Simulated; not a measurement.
# K3Na: a listed cell, distorted in several ways

A set of self-consistent runs on K3Na under moves of single atoms, further strains and shifts, swapped elements, distortions that keep the symmetry, other functionals, to map its energy surface near the listed cell.

Method: DFT PBEsol, scalar-relativistic, plane waves, PAW.

### Step 1. Starting point

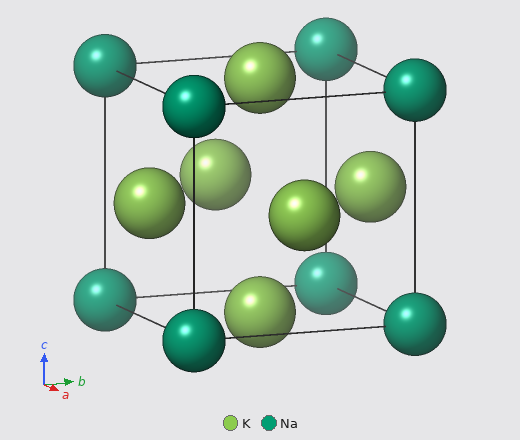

Start, viewed slightly off an axis; potassium green, sodium teal. Atoms on the faces are drawn again on the opposite ones.

Coordinates:

```
CELL_PARAMETERS angstrom
6.36932 0.00000 0.00000
0.00000 6.36932 0.00000
0.00000 0.00000 6.36932
ATOMIC_POSITIONS crystal
K 0.00000 0.50000 0.50000
K 0.50000 0.00000 0.50000
K 0.50000 0.50000 0.00000
Na 0.00000 0.00000 0.00000
```

The structure comes from the Materials Project (structure only).

### Step 2. A distortion that keeps the symmetry

What differs from the listed cell: strain xx, yy, zz, yz, xz, xy = +3.5, +3.5, +3.5, +0.0, +0.0, +0.0 %.

input.yaml reads:

```yaml
crystal:
  lattice:
    - [6.5953704182, 0.0, 0.0]
    - [0.0, 6.5953704182, 0.0]
    - [0.0, 0.0, 6.5953704182]
  atoms:
    - { symbol: K, position: [0.0, 0.5, 0.5] }
    - { symbol: K, position: [0.5, 0.0, 0.5] }
    - { symbol: K, position: [0.5, 0.5, 0.0] }
    - { symbol: Na, position: [0.0, 0.0, 0.0] }
basis:
  ecutwfc: 420
kpoints:
  mp_grid: { grid: [8, 8, 8] }
hamiltonian:
  xc: pbesol
scf:
  occupations: { method: gaussian, width: 0.1 }
output:
  forces: true
  stress: true
  eigenvalues: true
```

Run with:

```console
dft run input.yaml --threads 1 --pin off --max-ram 1331MiB --backend cpu --events-out ev --progress --plain --runs-dir out
```

The program printed, cut to the lines that bear on the results:

```text
Warning: RAYON_NUM_THREADS=1 ignored (pool sized by the plan → 1); use --threads N
[...]
Pseudopotentials: kind: paw
Pseudopotential: K, paw, valence charge 9, recommended cutoff 420 eV (normal), K.paw
Pseudopotential: Na, paw, valence charge 9, recommended cutoff 420 eV (normal), Na.paw
Functional definition: PBEsol
[...]
Crystal: 4 atoms, lattice volume = 286.891 Å³
Basis set: ecut = 420 eV, 5575 PW (Γ), exchange–correlation on 90×90×90 points (8 copies of the dense FFT grid, shifted against one another)
Bands: 22, of which v1, the nominal top of the filled ones, is band 18 counted from 1 (17 counted from 0)
Symmetry: 48 space group operations
Space group: Pm-3m (ITA 221), of the structure as read, at distance tolerance 6.6e-5 Å
k-points: 35 of 512
[...]
SCF iter   1: F=—  HF=-6023.818390 eV  |F-HF|=—  |Δ(HF+E_count)|=         —  Δρ=1.20e-3  dr2=4.86e-3  ethr=1.77e-3  ⟨swp⟩=6.7  Hψ=4092  notcnv=0
[...]
SCF iter   7: F=-6023.817274 eV  HF=-6023.817274 eV  |F-HF|=9.57e-10  |Δ(HF+E_count)|=   2.33e-7  Δρ=1.52e-6  dr2=1.11e-8  ethr=2.78e-10  ⟨swp⟩=3.9  Hψ=3130  notcnv=0
[...]
SCF converged after 7 iterations
Free energy (F): -6023.817274 eV
[...]
E sigma→0 (E₀):  -6023.809706 eV
Entropy (-TS):   -0.015136 eV (-3.784 meV/atom)
Fermi energy:    1.272245 eV
[...]
--- Forces (eV/Å), atoms counted from 1 ---
  atom   1  K      0.00000000    -0.00000000     0.00000000
  atom   2  K     -0.00000000    -0.00000000    -0.00000000
  atom   3  K      0.00000000    -0.00000000    -0.00000000
  atom   4  Na     0.00000000    -0.00000000     0.00000000
[...]
--- Stress (GPa, compression-positive) ---
       -0.502076       0.000000       0.000000
       -0.000000      -0.502076       0.000000
        0.000000       0.000000      -0.502076
  P = ⅓ Tr σ = -0.5021 GPa (-5.021 kbar)
--- Band table (eV; the first three rows and the last of 35) ---
  k-point 0: bands = ["-51.8004", "-30.7306", "-30.7264", "-30.7264", "-23.8798", "-23.8798", "-23.8798", "-14.2979", "-14.2979", "-14.2979", "-14.2625", "-14.2625", "-14.2625", "-14.2491", "-14.2491", "-14.2491", "-0.8927", "1.9631", "2.5933", "2.5933", "2.6284", "2.6284"]
[...]
```

Run time: 5.6 s. Hardware: 1 thread of an x86-64 CPU, shared host; peak memory 0.56 GiB.

### Step 3. A change within the space group

What differs from the listed cell: strain xx, yy, zz, yz, xz, xy = +2.0, +2.0, +2.0, +0.0, +0.0, +0.0 %.

input.yaml, as its differences from that of step 2:

```diff
@@ -2,5 +2,5 @@
   lattice:
-    - [6.5953704182, 0.0, 0.0]
-    - [0.0, 6.5953704182, 0.0]
-    - [0.0, 0.0, 6.5953704182]
+    - [6.4949898856, 0.0, 0.0]
+    - [0.0, 6.4949898856, 0.0]
+    - [0.0, 0.0, 6.4949898856]
   atoms:
@@ -22 +22,2 @@
   eigenvalues: true
+  populations: true
```

Run with:

```console
dft run input.yaml --threads 1 --pin off --max-ram 1331MiB --backend cpu --events-out ev --progress --plain --runs-dir out
```

The program printed, cut to the lines that bear on the results:

```text
Warning: RAYON_NUM_THREADS=1 ignored (pool sized by the plan → 1); use --threads N
[...]
[... 4 set-up lines as earlier in the session ...]
[...]
Crystal: 4 atoms, lattice volume = 273.990 Å³
Basis set: ecut = 420 eV, 5377 PW (Γ), exchange–correlation on 90×90×90 points (8 copies of the dense FFT grid, shifted against one another)
Bands: 22, of which v1, the nominal top of the filled ones, is band 18 counted from 1 (17 counted from 0)
[... 1 set-up line as earlier in the session ...]
Space group: Pm-3m (ITA 221), of the structure as read, at distance tolerance 6.5e-5 Å
k-points: 35 of 512
[...]
SCF iter   1: F=—  HF=-6023.854373 eV  |F-HF|=—  |Δ(HF+E_count)|=         —  Δρ=1.22e-3  dr2=4.27e-3  ethr=1.77e-3  ⟨swp⟩=6.6  Hψ=4093  notcnv=0
[...]
SCF converged after 7 iterations
Free energy (F): -6023.853233 eV
[...]
E sigma→0 (E₀):  -6023.845811 eV
Entropy (-TS):   -0.014844 eV (-3.711 meV/atom)
Fermi energy:    1.440452 eV
[...]
--- Forces (eV/Å), atoms counted from 1 ---
  atom   1  K      0.00000000    -0.00000000     0.00000000
  atom   2  K      0.00000000    -0.00000000     0.00000000
  atom   3  K      0.00000000     0.00000000     0.00000000
  atom   4  Na     0.00000000     0.00000000    -0.00000000
[...]
--- Stress (GPa, compression-positive) ---
       -0.386315       0.000000       0.000000
        0.000000      -0.386315       0.000000
        0.000000       0.000000      -0.386315
  P = ⅓ Tr σ = -0.3863 GPa (-3.863 kbar)
--- Band table (eV; the first three rows and the last of 35) ---
[... band rows left out ...]
[...]
--- Löwdin populations: 4 sites ---
  site symbol       q [e]
     0      K      8.9051
     1      K      8.9051
     2      K      8.9051
     3     Na      9.1498
  spilling = 0.003746 (of n_electrons = 36.000000)
```

Wall time 6.2 s (1 thread of an x86-64 CPU, shared host); peak memory 0.55 GiB.

Site by site:

```csv
atom,Löwdin electrons
K1,8.91
K2,8.91
K3,8.91
Na4,9.15
```

### Step 4. One element swapped, cell strained: Na → Li, first probe

Against the listed cell: Li takes all sites of Na, and lengths are scaled by 0.971 as a first guess of the size; strain xx, yy, zz, yz, xz, xy = -2.0, -2.0, -2.0, +0.0, +0.0, +0.0 %.

input.yaml reads:

```yaml
crystal:
  lattice:
    - [6.0570665389, 0.0, 0.0]
    - [0.0, 6.0570665389, 0.0]
    - [0.0, 0.0, 6.0570665389]
  atoms:
    - { symbol: K, position: [0.0, 0.5, 0.5] }
    - { symbol: K, position: [0.5, 0.0, 0.5] }
    - { symbol: K, position: [0.5, 0.5, 0.0] }
    - { symbol: Li, position: [0.0, 0.0, 0.0] }
basis:
  ecutwfc: 420
kpoints:
  mp_grid: { grid: [4, 4, 4] }
hamiltonian:
  xc: pbesol
scf:
  occupations: { method: gaussian, width: 0.1 }
output:
  forces: true
  stress: true
  eigenvalues: true
```

Run with:

```console
dft run input.yaml --threads 1 --pin off --max-ram 1331MiB --backend cpu --events-out ev --progress --plain --runs-dir out
```

The program printed, cut to the lines that bear on the results:

```text
[...]
SCF converged after 7 iterations
Free energy (F): -4750.621863 eV
[...]
E sigma→0 (E₀):  -4750.611414 eV
Entropy (-TS):   -0.020898 eV (-5.224 meV/atom)
Fermi energy:    1.976298 eV
[...]
--- Forces (eV/Å), atoms counted from 1 ---
  atom   1  K      0.00000000    -0.00000000    -0.00000000
  atom   2  K      0.00000000    -0.00000000     0.00000000
  atom   3  K      0.00000000    -0.00000000     0.00000000
  atom   4  Li    -0.00000000     0.00000000     0.00000000
[...]
--- Stress (GPa, compression-positive) ---
        0.115044       0.000000       0.000000
        0.000000       0.115044       0.000000
        0.000000       0.000000       0.115044
  P = ⅓ Tr σ = 0.1150 GPa (1.150 kbar)
--- Band table (eV; the first three rows and the last of 10) ---
  k-point 0: bands = ["-45.3013", "-29.8747", "-29.8608", "-29.8608", "-13.4918", "-13.4918", "-13.4918", "-13.3975", "-13.3975", "-13.3975", "-13.3731", "-13.3731", "-13.3731", "-0.4982", "2.5313", "3.3905", "3.3905", "3.3905", "3.4543"]
[...]
```

Wall time 1.6 s (1 thread of an x86-64 CPU, shared host); peak memory 0.45 GiB.

### Step 5. One element swapped, cell strained: Na → Li

input.yaml, as its differences from that of step 4:

```diff
@@ -13,3 +13,3 @@
 kpoints:
-  mp_grid: { grid: [4, 4, 4] }
+  mp_grid: { grid: [8, 8, 8] }
 hamiltonian:
@@ -22 +22,2 @@
   eigenvalues: true
+  populations: true
```

Run with:

```console
dft run input.yaml --threads 1 --pin off --max-ram 1331MiB --backend cpu --events-out ev --progress --plain --runs-dir out
```

The program printed, cut to the lines that bear on the results:

```text
Warning: RAYON_NUM_THREADS=1 ignored (pool sized by the plan → 1); use --threads N
[...]
[... 2 set-up lines as earlier in the session ...]
Pseudopotential: Li, paw, valence charge 3, recommended cutoff 420 eV (normal), Li.paw
[... 1 set-up line as earlier in the session ...]
[...]
Crystal: 4 atoms, lattice volume = 222.222 Å³
Basis set: ecut = 420 eV, 4385 PW (Γ), exchange–correlation on 90×90×90 points (8 copies of the dense FFT grid, shifted against one another)
Bands: 19, of which v1, the nominal top of the filled ones, is band 15 counted from 1 (14 counted from 0)
[... 1 set-up line as earlier in the session ...]
Space group: Pm-3m (ITA 221), of the structure as read, at distance tolerance 6.1e-5 Å
k-points: 35 of 512
[...]
SCF iter   1: F=—  HF=-4750.670463 eV  |F-HF|=—  |Δ(HF+E_count)|=         —  Δρ=1.27e-3  dr2=4.14e-3  ethr=1.77e-3  ⟨swp⟩=6.4  Hψ=3583  notcnv=0
[...]
Entropy (-TS):   -0.015087 eV (-3.772 meV/atom)
Fermi energy:    1.946737 eV
[...]
--- Forces (eV/Å), atoms counted from 1 ---
  atom   1  K      0.00000000    -0.00000000     0.00000000
  atom   2  K      0.00000000    -0.00000000     0.00000000
  atom   3  K      0.00000000     0.00000000    -0.00000000
  atom   4  Li    -0.00000000     0.00000000     0.00000000
[...]
--- Stress (GPa, compression-positive) ---
        0.112982       0.000000       0.000000
        0.000000       0.112982       0.000000
        0.000000       0.000000       0.112982
  P = ⅓ Tr σ = 0.1130 GPa (1.130 kbar)
--- Band table (eV; the first three rows and the last of 35) ---
  k-point 0: bands = ["-45.3096", "-29.8737", "-29.8598", "-29.8598", "-13.4909", "-13.4909", "-13.4909", "-13.3963", "-13.3963", "-13.3963", "-13.3721", "-13.3721", "-13.3721", "-0.4988", "2.5308", "3.3896", "3.3896", "3.3896", "3.4545"]
[...]
--- Löwdin populations: 4 sites ---
  site symbol       q [e]
     0      K      8.9143
     1      K      8.9143
     2      K      8.9143
     3     Li      3.0998
  spilling = 0.005249 (of n_electrons = 30.000000)
```

Wall time 4.4 s (1 thread of an x86-64 CPU, shared host); peak memory 0.51 GiB.

By site:

| atom | Löwdin electrons |
| --- | --- |
| K1 | 8.91 |
| K2 | 8.91 |
| K3 | 8.91 |
| Li4 | 3.10 |

The Löwdin counts miss 0.16 of the 30 electrons, which the atomic orbitals do not span, so they are no charges.

### Step 6. One atom moved

The change: atom 4 (Na) moved by 0.38 Å.

input.yaml reads:

```yaml
crystal:
  lattice:
    - [6.36932314, 0.0, 0.0]
    - [0.0, 6.36932314, 0.0]
    - [0.0, 0.0, 6.36932314]
  atoms:
    - { symbol: K, position: [0.0, 0.5, 0.5] }
    - { symbol: K, position: [0.5, 0.0, 0.5] }
    - { symbol: K, position: [0.5, 0.5, 0.0] }
    - { symbol: Na, position: [-0.0007708825, -0.0588618275, 0.0010613373] }
basis:
  ecutwfc: 420
kpoints:
  mp_grid: { grid: [6, 6, 6] }
hamiltonian:
  xc: pbesol
scf:
  occupations: { method: gaussian, width: 0.1 }
output:
  forces: true
  stress: true
  eigenvalues: true
  populations: true
```

Run with:

```console
dft run input.yaml --threads 1 --pin off --max-ram 1331MiB --backend cpu --events-out ev --progress --plain --runs-dir out
```

The program printed, cut to the lines that bear on the results:

```text
Warning: RAYON_NUM_THREADS=1 ignored (pool sized by the plan → 1); use --threads N
[...]
[... 4 set-up lines as earlier in the session ...]
[...]
Crystal: 4 atoms, lattice volume = 258.392 Å³
Basis set: ecut = 420 eV, 5041 PW (Γ), exchange–correlation on 90×90×90 points (8 copies of the dense FFT grid, shifted against one another)
Bands: 22, of which v1, the nominal top of the filled ones, is band 18 counted from 1 (17 counted from 0)
Symmetry: 1 space group operations
Space group: P1 (ITA 1), of the structure as read, at distance tolerance 6.4e-5 Å
k-points: 112 of 216 (time reversal used)
[...]
SCF converged after 7 iterations
Free energy (F): -6023.870650 eV
[...]
E sigma→0 (E₀):  -6023.864673 eV
Entropy (-TS):   -0.011954 eV (-2.988 meV/atom)
Fermi energy:    1.655394 eV
[...]
--- Forces (eV/Å), atoms counted from 1 ---
  atom   1  K     -0.00011685    -0.05352454     0.00118509
  atom   2  K     -0.00064991    -0.01161519     0.00089474
  atom   3  K     -0.00086076    -0.05352209     0.00016084
  atom   4  Na     0.00162738     0.11865799    -0.00224054
[...]
--- Stress (GPa, compression-positive) ---
       -0.166296       0.000625      -0.000009
        0.000625      -0.164018      -0.000860
       -0.000009      -0.000860      -0.166295
  P = ⅓ Tr σ = -0.1655 GPa (-1.655 kbar)
--- Band table (eV; the first three rows and the last of 112) ---
[... band rows left out ...]
[...]
--- Löwdin populations: 4 sites ---
  site symbol       q [e]
     0      K      8.9105
     1      K      8.9140
     2      K      8.9105
     3     Na      9.1395
  spilling = 0.003487 (of n_electrons = 36.000000)
```

It took 26 s on 1 thread of an x86-64 CPU, shared host; peak memory 0.78 GiB.

Per atom:

| atom | Löwdin electrons |
| --- | --- |
| K1 | 8.91 |
| K2 | 8.91 |
| K3 | 8.91 |
| Na4 | 9.14 |

### Step 7. A change within the space group

The change: strain xx, yy, zz, yz, xz, xy = +2.0, +2.0, +2.0, +0.0, +0.0, +0.0 %.

input.yaml reads:

```yaml
crystal:
  lattice:
    - [6.498684093, 0.0, 0.0]
    - [0.0, 6.498684093, 0.0]
    - [0.0, 0.0, 6.498684093]
  atoms:
    - { symbol: K, position: [0.0, 0.5, 0.5] }
    - { symbol: K, position: [0.5, 0.0, 0.5] }
    - { symbol: K, position: [0.5, 0.5, 0.0] }
    - { symbol: Na, position: [0.0, 0.0, 0.0] }
basis:
  ecutwfc: 420
kpoints:
  mp_grid: { grid: [8, 8, 8] }
hamiltonian:
  xc: pbesol
scf:
  occupations: { method: gaussian, width: 0.1 }
output:
  forces: true
  stress: true
  eigenvalues: true
  populations: true
```

Run with:

```console
dft run input.yaml --threads 1 --pin off --max-ram 1331MiB --backend cpu --events-out ev --progress --plain --runs-dir out
```

The program printed, cut to the lines that bear on the results:

```text
Warning: RAYON_NUM_THREADS=1 ignored (pool sized by the plan → 1); use --threads N
[...]
[... 4 set-up lines as earlier in the session ...]
[...]
Crystal: 4 atoms, lattice volume = 274.458 Å³
Basis set: ecut = 420 eV, 5377 PW (Γ), exchange–correlation on 90×90×90 points (8 copies of the dense FFT grid, shifted against one another)
Bands: 22, of which v1, the nominal top of the filled ones, is band 18 counted from 1 (17 counted from 0)
[... 2 set-up lines as earlier in the session ...]
k-points: 35 of 512
[...]
SCF iter   1: F=—  HF=-6023.853223 eV  |F-HF|=—  |Δ(HF+E_count)|=         —  Δρ=1.21e-3  dr2=4.29e-3  ethr=1.77e-3  ⟨swp⟩=6.7  Hψ=4093  notcnv=0
[...]
SCF converged after 7 iterations
Free energy (F): -6023.852098 eV
[...]
E sigma→0 (E₀):  -6023.844671 eV
Entropy (-TS):   -0.014854 eV (-3.714 meV/atom)
Fermi energy:    1.434063 eV
[...]
--- Forces (eV/Å), atoms counted from 1 ---
  atom   1  K      0.00000000    -0.00000000     0.00000000
  atom   2  K      0.00000000    -0.00000000     0.00000000
  atom   3  K     -0.00000000    -0.00000000     0.00000000
  atom   4  Na     0.00000000    -0.00000000     0.00000000
[...]
--- Stress (GPa, compression-positive) ---
       -0.391027       0.000000       0.000000
       -0.000000      -0.391027       0.000000
        0.000000       0.000000      -0.391027
  P = ⅓ Tr σ = -0.3910 GPa (-3.910 kbar)
--- Band table (eV; the first three rows and the last of 35) ---
[... band rows left out ...]
[...]
--- Löwdin populations: 4 sites ---
  site symbol       q [e]
     0      K      8.9051
     1      K      8.9051
     2      K      8.9051
     3     Na      9.1498
  spilling = 0.003750 (of n_electrons = 36.000000)
```

It took 6 s on 1 thread of an x86-64 CPU, shared host; peak memory 0.55 GiB.

By site:

```
atom  Löwdin electrons
  K1              8.91
  K2              8.91
  K3              8.91
 Na4              9.15
```

### Step 8. Functional and cell changed: r2SCAN

Against the listed cell: strain xx, yy, zz, yz, xz, xy = -3.6, -3.6, -3.6, +0.0, +0.0, +0.0 %.

input.yaml, as its differences from that of step 7:

```diff
@@ -2,5 +2,5 @@
   lattice:
-    - [6.498684093, 0.0, 0.0]
-    - [0.0, 6.498684093, 0.0]
-    - [0.0, 0.0, 6.498684093]
+    - [6.1386899491, 0.0, 0.0]
+    - [0.0, 6.1386899491, 0.0]
+    - [0.0, 0.0, 6.1386899491]
   atoms:
@@ -11,3 +11,3 @@
 basis:
-  ecutwfc: 420
+  ecutwfc: 500
 kpoints:
@@ -15,3 +15,3 @@
 hamiltonian:
-  xc: pbesol
+  xc: r2scan
 scf:
```

Run with:

```console
dft run input.yaml --threads 1 --pin off --max-ram 1331MiB --backend cpu --events-out ev --progress --plain --runs-dir out
```

The program printed, cut to the lines that bear on the results:

```text
Warning: RAYON_NUM_THREADS=1 ignored (pool sized by the plan → 1); use --threads N
[...]
[... 1 set-up line as earlier in the session ...]
Pseudopotential: K, paw, valence charge 9, recommended cutoff 500 eV (meta_gga), K.paw
Pseudopotential: Na, paw, valence charge 9, recommended cutoff 500 eV (meta_gga), Na.paw
Functional definition: r2SCAN
[...]
Crystal: 4 atoms, lattice volume = 231.327 Å³
Basis set: ecut = 500 eV, 5887 PW (Γ), exchange–correlation on 180×180×180 points (64 copies of the dense FFT grid, shifted against one another)
Bands: 22, of which v1, the nominal top of the filled ones, is band 18 counted from 1 (17 counted from 0)
[... 2 set-up lines as earlier in the session ...]
k-points: 35 of 512
[...]
SCF converged after 7 iterations
Free energy (F): -6115.918817 eV
[...]
E sigma→0 (E₀):  -6115.912292 eV
Entropy (-TS):   -0.013052 eV (-3.263 meV/atom)
Fermi energy:    2.245624 eV
[...]
--- Forces (eV/Å), atoms counted from 1 ---
  atom   1  K      0.00000000     0.00000000     0.00000000
  atom   2  K      0.00000000    -0.00000000     0.00000000
  atom   3  K      0.00000000    -0.00000000    -0.00000000
  atom   4  Na    -0.00000000    -0.00000000    -0.00000000
[...]
--- Stress (GPa, compression-positive) ---
        0.621308       0.000000       0.000000
        0.000000       0.621308       0.000000
        0.000000       0.000000       0.621308
  P = ⅓ Tr σ = 0.6213 GPa (6.213 kbar)
--- Band table (eV; the first three rows and the last of 35) ---
[... band rows left out ...]
[...]
--- Löwdin populations: 4 sites ---
  site symbol       q [e]
     0      K      8.8939
     1      K      8.8939
     2      K      8.8939
     3     Na      9.1603
  spilling = 0.004393 (of n_electrons = 36.000000)
```

Wall time 12 s (1 thread of an x86-64 CPU, shared host); peak memory 0.91 GiB.

Site by site:

```
atom  Löwdin electrons
  K1              8.89
  K2              8.89
  K3              8.89
 Na4              9.16
```

The Löwdin counts miss 0.16 of the 36 electrons, which the atomic orbitals do not span, so they are no charges.

### Step 9. All points side by side

| step | case | energy (meV/atom) | pressure (GPa) | largest force (eV/Å) | gap on the mesh (eV) |
| --- | --- | --- | --- | --- | --- |
| 2 | a distortion that keeps the symmetry | +0.0 | -0.5 | 0.00 | 0.00 |
| 3 | a change within the space group | -9.0 | -0.4 | 0.00 | 0.00 |
| 5 | one element swapped, cell strained: Na → Li | n/a | 0.1 | 0.00 | 0.00 |
| 6 | one atom moved | -13.7* | -0.2 | 0.12 | 0.00 |
| 7 | a change within the space group | -8.7 | -0.4 | 0.00 | 0.00 |
| 8 | functional and cell changed: r2SCAN | n/a | 0.6 | 0.00 | 0.00 |

Energies are counted from step 2, with the smearing taken to zero; a star marks another k mesh, which can shift energies by itself, so starred rows don't rank against the others. Other atoms or functionals have another zero of energy (n/a). A gap of 0.00 means none on the mesh at this level.

What this shows: Among the distorted cells of the listed formula and level the largest force, 0.12 eV/Å, acts on Na4 in step 6. The pressure is -0.2 GPa in the smallest cell and -0.5 GPa in the largest; between them shape and moved atoms count too. The distorted cells of the listed formula and level show no gap on the mesh.
